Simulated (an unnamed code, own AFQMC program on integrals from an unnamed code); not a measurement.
**SiH₂O (singlet): AFQMC on the coupled-cluster ladder at distance Si1–O2 = 2.811 Å, cc-pVDZ**

Aim: compute SiH₂O (singlet) with auxiliary-field quantum Monte Carlo on the same integrals as coupled cluster, and set the energies side by side.

Computed with the unnamed code, Gaussian basis, and an in-house AFQMC program on its integrals; all values are calculated. Level: cc-pVDZ, frozen cores.

The runs, in order: PBE (unrestricted); r2SCAN (unrestricted); PBE0 (unrestricted); B3LYP (unrestricted); wB97M-V (unrestricted); B2PLYP (unrestricted); CCSD(T) on RHF; CCSDT(Q) on RHF; UHF; CCSD(T) on UHF; CCSDT(Q) on UHF; Phaseless AFQMC, CISD trial on UHF.

2 further runs of the same task are left out: 2 that didn't finish.

## (1) What is computed

The geometry derives from a PBE0/def2-TZVP stationary point (not a proven minimum). One bond is set to the value named and the two fragments are kept rigid.

4 atoms, charge 0, spin multiplicity 1.

Atoms are counted from 1 here; the program's logs count them from 0.

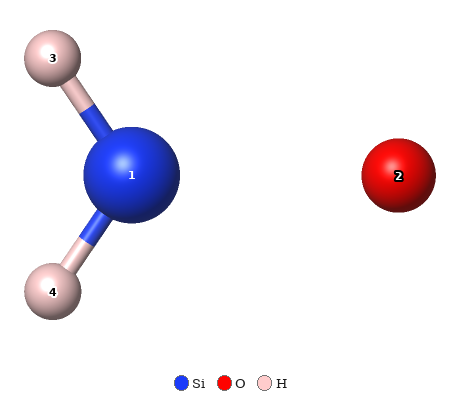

The geometry (silicon blue, oxygen red, hydrogen pink); atoms are numbered from 1 in the order of the file.

Coordinates:

| atom | x (Å) | y (Å) | z (Å) |
| --- | --- | --- | --- |
| Si1 | 0.0000 | 0.0000 | 0.9392 |
| O2 | 0.0000 | 0.0000 | -1.8718 |
| H3 | 0.0000 | 1.2309 | 1.7709 |
| H4 | 0.0000 | -1.2309 | 1.7709 |

## (2) PBE (unrestricted)

The input, in.yaml:

```yaml
crystal:
  periodic: [false, false, false]
  atoms:
    - {symbol: Si, position_ang: [0.000000, 0.000000, 0.939197]}
    - {symbol: O, position_ang: [0.000000, 0.000000, -1.871803]}
    - {symbol: H, position_ang: [0.000000, 1.230909, 1.770886]}
    - {symbol: H, position_ang: [0.000000, -1.230909, 1.770886]}
basis:
  gaussian: {orbitals: cc-pVDZ}
magnetization: {spin_polarized: true, initial_magnetization: 0}
hamiltonian: {xc: {name: PBE}}
output: {orbitals: {seedname: orbitals}}
```

On the command line:

```
dft run in.yaml --threads 1 --pin off --events-out ev --progress --plain --max-ram 1382MiB
```

The program printed:

```text
Functional definition: PBE
  name "PBE"
  cite "Perdew, Burke & Ernzerhof, Phys. Rev. Lett. 77, 3865 (1996) doi:10.1103/PhysRevLett.77.3865"
  parent pbe
  parameter kappa = 0.804
  parameter beta = 0.06672455060314922
  exchange = pbe_x(kappa = kappa, mu = beta*pi^2/3)
  correlation = pbe_c(beta = beta)
489 factors; their error is unknown
mean field evaluation 1: about -9919.9566 eV, gradient 6.1e1 eV
mean field evaluation 2: about -9509.5182 eV, gradient 9.6e1 eV
mean field evaluation 4: about -9885.5891 eV, gradient 9.3e1 eV
mean field evaluation 8: about -9943.5682 eV, gradient 7.0e-1 eV
mean field evaluation 16: about -9943.6727 eV, gradient 1.3e0 eV
mean field evaluation 32: about -9944.1712 eV, gradient 1.5e-5 eV
mean field evaluation 64: about -9943.2998 eV, gradient 4.6e0 eV
mean field evaluation 96: about -9943.9446 eV, gradient 7.4e-3 eV
mean field evaluation 128: about -9940.1525 eV, gradient 1.9e1 eV
mean field evaluation 160: about -9943.0287 eV, gradient 5.7e0 eV
mean field evaluation 192: about -9943.8101 eV, gradient 4.2e-1 eV
mean field -9944.17118564 eV, -365.4415506710 hartree, gradient 9.1e-6 eV, S^2 1.286017; 16 other end points of the search recorded, 0 dependent functions left out
reference -9944.17121348 eV, -365.4415516942 hartree; 12, 12 occupied and 30, 30 virtual orbitals, 489 factors
Total energy: -9944.17121348 eV, -365.4415516942 hartree
```

Run time: 8 s. Hardware: 1 thread of Arm Neoverse V2, shared host.

From the report: ⟨S²⟩ of the determinant 1.286 (pure singlet: 0.00). The determinant is far from a pure spin state, so its energy mixes those of several spin states (harmless only where they are near-degenerate, as at dissociation).

## (3) r2SCAN (unrestricted)

Edit in.yaml of step 2 so:

```diff
@@ -10,3 +10,2 @@
 magnetization: {spin_polarized: true, initial_magnetization: 0}
-hamiltonian: {xc: {name: PBE}}
-output: {orbitals: {seedname: orbitals}}
+hamiltonian: {xc: {name: r2SCAN}}
```

Launched as before.

The program printed (excerpt; [...] marks lines left out):

```text
Functional definition: r2SCAN
  name "r2SCAN"
  cite "Furness, Kaplan, Ning, Perdew & Sun, J. Phys. Chem. Lett. 11, 8208 (2020) doi:10.1021/acs.jpclett.0c02405"
  cite "Furness, Kaplan, Ning, Perdew & Sun, J. Phys. Chem. Lett. 11, 9248 (2020) doi:10.1021/acs.jpclett.0c03077"
  parent r2scan
[...]
489 factors; their error is unknown
[...]
mean field -9948.79781525 eV, -365.6115761731 hartree, gradient 1.7e-7 eV, S^2 1.556772; 13 other end points of the search recorded, 0 dependent functions left out
reference -9948.79782396 eV, -365.6115764933 hartree; 12, 12 occupied and 30, 30 virtual orbitals, 489 factors
Total energy: -9948.79782396 eV, -365.6115764933 hartree
```

Run time: 17 s. Hardware: 1 thread of Arm Neoverse V2, shared host.

From the report: ⟨S²⟩ of the determinant 1.557 (pure singlet: 0.00). The determinant is far from a pure spin state, so its energy mixes those of several spin states (harmless only where they are near-degenerate, as at dissociation).

## (4) PBE0 (unrestricted)

Edit in.yaml of step 3 so:

```diff
@@ -10,2 +10,3 @@
 magnetization: {spin_polarized: true, initial_magnetization: 0}
-hamiltonian: {xc: {name: r2SCAN}}
+hamiltonian: {xc: {name: PBE0}}
+output: {orbitals: {seedname: orbitals}}
```

The command is unchanged.

The program printed (excerpt; [...] marks lines left out):

```text
Functional definition: PBE0
  name "PBE0"
  cite "Adamo & Barone, J. Chem. Phys. 110, 6158 (1999) doi:10.1063/1.478522"
  cite "Perdew, Burke & Ernzerhof, Phys. Rev. Lett. 77, 3865 (1996) doi:10.1103/PhysRevLett.77.3865"
  parent pbe
[...]
401 factors; integrals over basis functions are off by at most 1.1e-3 eV
[...]
mean field -9944.92030271 eV, -365.4690802156 hartree, gradient 9.4e-7 eV, S^2 1.635229; 12 other end points of the search recorded, 0 dependent functions left out
reference -9944.92032397 eV, -365.4690809967 hartree; 12, 12 occupied and 30, 30 virtual orbitals, 401 factors
Total energy: -9944.92032397 eV, -365.4690809967 hartree
```

Wall time 5.5 s (1 thread of Arm Neoverse V2, shared host).

From the report: ⟨S²⟩ of the determinant 1.635 (pure singlet: 0.00). The determinant is far from a pure spin state, so its energy mixes those of several spin states (harmless only where they are near-degenerate, as at dissociation).

## (5) B3LYP (unrestricted)

Edit in.yaml of step 4 so:

```diff
@@ -10,3 +10,2 @@
 magnetization: {spin_polarized: true, initial_magnetization: 0}
-hamiltonian: {xc: {name: PBE0}}
-output: {orbitals: {seedname: orbitals}}
+hamiltonian: {xc: {name: B3LYP}}
```

Launched as before.

The program printed (excerpt; [...] marks lines left out):

```text
Functional definition: B3LYP
  name "B3LYP"
  cite "Stephens, Devlin, Chabalowski & Frisch, J. Phys. Chem. 98, 11623 (1994) doi:10.1021/j100096a001"
  cite "Becke, Phys. Rev. A 38, 3098 (1988) doi:10.1103/PhysRevA.38.3098"
  cite "Lee, Yang & Parr, Phys. Rev. B 37, 785 (1988) doi:10.1103/PhysRevB.37.785"
  cite "Vosko, Wilk & Nusair, Can. J. Phys. 58, 1200 (1980) doi:10.1139/p80-159"
[...]
401 factors; integrals over basis functions are off by at most 1.1e-3 eV
[...]
mean field -9951.02002365 eV, -365.6932408255 hartree, gradient 1.1e-6 eV, S^2 1.543946; 11 other end points of the search recorded, 0 dependent functions left out
reference -9951.02021321 eV, -365.6932477916 hartree; 12, 12 occupied and 30, 30 virtual orbitals, 401 factors
Total energy: -9951.02021321 eV, -365.6932477916 hartree
```

Run time: 6.5 s. Hardware: 1 thread of Arm Neoverse V2, shared host.

From the report: ⟨S²⟩ of the determinant 1.544 (pure singlet: 0.00). The determinant is far from a pure spin state, so its energy mixes those of several spin states (harmless only where they are near-degenerate, as at dissociation).

## (6) wB97M-V (unrestricted)

Edit in.yaml of step 5 so:

```diff
@@ -10,2 +10,3 @@
 magnetization: {spin_polarized: true, initial_magnetization: 0}
-hamiltonian: {xc: {name: B3LYP}}
+hamiltonian: {xc: {name: wB97M-V}}
+output: {orbitals: {seedname: orbitals}}
```

The command is unchanged.

The program printed (excerpt; [...] marks lines left out):

```text
Functional definition: wB97M-V
  name "wB97M-V"
  cite "Mardirossian & Head-Gordon, J. Chem. Phys. 144, 214110 (2016) doi:10.1063/1.4952647"
  cite "Becke, J. Chem. Phys. 107, 8554 (1997) doi:10.1063/1.475007"
  cite "Vydrov & Van Voorhis, J. Chem. Phys. 133, 244103 (2010) doi:10.1063/1.3521275"
  # Of w^i u^j: cxij and so on, Table III.
[...]
  gx(w, u) = 1 - cx + cx01*u + cx10*w
  gss(w, u) = css00 + css04*u^4 + css10*w + css20*w^2 + css43*w^4*u^3
  gos(w, u) = cos00 + cos10*w + (cos20 + cos21*u)*w^2 + (cos60 + cos61*u)*w^6
[...]
      + integral(e_c_pw_mod_opposite_spin*gos(b97_w_opposite, b97_u_opposite)) + vv10(b, c)
401 factors; integrals over basis functions are off by at most 1.1e-3 eV
128 factors; integrals over basis functions are off by at most 3.8e-5 eV
[...]
mean field -9948.77507845 eV, -365.6107406113 hartree, gradient 7.0e-6 eV, S^2 1.646846; 8 other end points of the search recorded, 0 dependent functions left out
reference -9948.77510850 eV, -365.6107417153 hartree; 12, 12 occupied and 30, 30 virtual orbitals, 401 factors
Total energy: -9948.77510850 eV, -365.6107417153 hartree
```

Wall time 23 s (1 thread of Arm Neoverse V2, shared host).

From the report: ⟨S²⟩ of the determinant 1.647 (pure singlet: 0.00). The determinant is far from a pure spin state, so its energy mixes those of several spin states (harmless only where they are near-degenerate, as at dissociation).

## (7) B2PLYP (unrestricted)

Edit in.yaml of step 6 so:

```diff
@@ -10,3 +10,3 @@
 magnetization: {spin_polarized: true, initial_magnetization: 0}
-hamiltonian: {xc: {name: wB97M-V}}
-output: {orbitals: {seedname: orbitals}}
+hamiltonian: {xc: {name: B2PLYP}}
+correlation: {electrons: outside_noble_gas}
```

Launched as before.

The program printed (excerpt; [...] marks lines left out):

```text
Functional definition: B2PLYP
  name "B2PLYP"
  cite "Grimme, J. Chem. Phys. 124, 034108 (2006) doi:10.1063/1.2148954"
  cite "Becke, Phys. Rev. A 38, 3098 (1988) doi:10.1103/PhysRevA.38.3098"
  cite "Lee, Yang & Parr, Phys. Rev. B 37, 785 (1988) doi:10.1103/PhysRevB.37.785"
[...]
401 factors; integrals over basis functions are off by at most 1.1e-3 eV
[...]
mean field -9943.44654006 eV, -365.4149204370 hartree, gradient 1.6e-6 eV, S^2 1.792352; 9 other end points of the search recorded, 0 dependent functions left out
6 core orbitals not correlated: weight in the atoms' cores, before any rotation towards them, 1.000 or more for the frozen orbitals, at most 0.000 for the correlated occupied ones
reference -9943.44666219 eV, -365.4149249252 hartree; 6, 6 occupied and 30, 30 virtual orbitals, 401 factors
second order -6.20502042 eV of doubles, -0.00000000 eV of singles
Total energy: -9945.12201770 eV, -365.4764931047 hartree
```

Run time: 6.5 s. Hardware: 1 thread of Arm Neoverse V2, shared host.

From the report: ⟨S²⟩ of the determinant 1.792 (pure singlet: 0.00). The determinant is far from a pure spin state, so its energy mixes those of several spin states (harmless only where they are near-degenerate, as at dissociation).

## (8) CCSD(T) on RHF

Edit in.yaml of step 7 so:

```diff
@@ -9,4 +9,3 @@
   gaussian: {orbitals: cc-pVDZ}
-magnetization: {spin_polarized: true, initial_magnetization: 0}
-hamiltonian: {xc: {name: B2PLYP}}
-correlation: {electrons: outside_noble_gas}
+magnetization: {spin_polarized: false}
+correlation: {method: ccsd_t, electrons: outside_noble_gas, hamiltonian_folder: ham}
```

Same command.

The program printed (excerpt; [...] marks lines left out):

```text
Functional definition: HF
  name "HF"
  cite "Fock, Z. Phys. 61, 126 (1930) doi:10.1007/BF01340294"
  parent pbe
[...]
401 factors; integrals over basis functions are off by at most 1.1e-3 eV
[...]
mean field -9923.88651438 eV, -364.6961027515 hartree, gradient 1.5e-6 eV, S^2 0.000000; 16 other end points of the search recorded, 0 dependent functions left out; unrestricted orbitals would lower it
determinant -9923.88651438 eV, -364.6961027515 hartree, with singles and doubles -9931.37067614 eV, -364.9711406232 hartree
determinant -9922.58058767 eV, -364.6481108304 hartree, with singles and doubles -9929.96485735 eV, -364.9194777356 hartree
determinant -9922.56976624 eV, -364.6477131501 hartree, with singles and doubles -9929.96435863 eV, -364.9194594082 hartree
determinant -9919.77549170 eV, -364.5450254545 hartree, with singles and doubles -9926.53022629 eV, -364.7932573723 hartree
determinant -9919.15871903 eV, -364.5223594772 hartree, with singles and doubles -9926.20280189 eV, -364.7812247474 hartree
[...]
unrestricted determinant -9926.85784519 eV, -364.8052971448 hartree, S^2 1.9151
6 core orbitals not correlated: weight in the atoms' cores, before any rotation towards them, 1.000 or more for the frozen orbitals, at most 0.000 for the correlated occupied ones
reference -9923.88651438 eV, -364.6961027515 hartree; 6, 6 occupied and 30, 30 virtual orbitals, 401 factors
second order -6.05573234 eV of doubles, -0.00000000 eV of singles
cycle   1  -7.49264546 eV  change   -8.5e-3 eV  update   2.2e-2
[...]
cycle  22  -7.98937965 eV  change   -1.1e-5 eV  update   4.0e-6
perturbative correction -1.37734946 eV, -0.0506166590 hartree
WARN: the results are in doubt because among natural orbitals the method converges to other amplitudes
Total energy: -9933.25324348 eV, -365.0403236971 hartree
In doubt: among natural orbitals the method converges to other amplitudes
```

It took 3 s on 1 thread of Arm Neoverse V2, shared host.

From the report: correlation -9.3667 eV; T1 0.139; largest double amplitude 0.41. Mind the lines of doubt at the end of the log.

This run also writes the integrals to the folder ham.

[end of part 1 of 2]
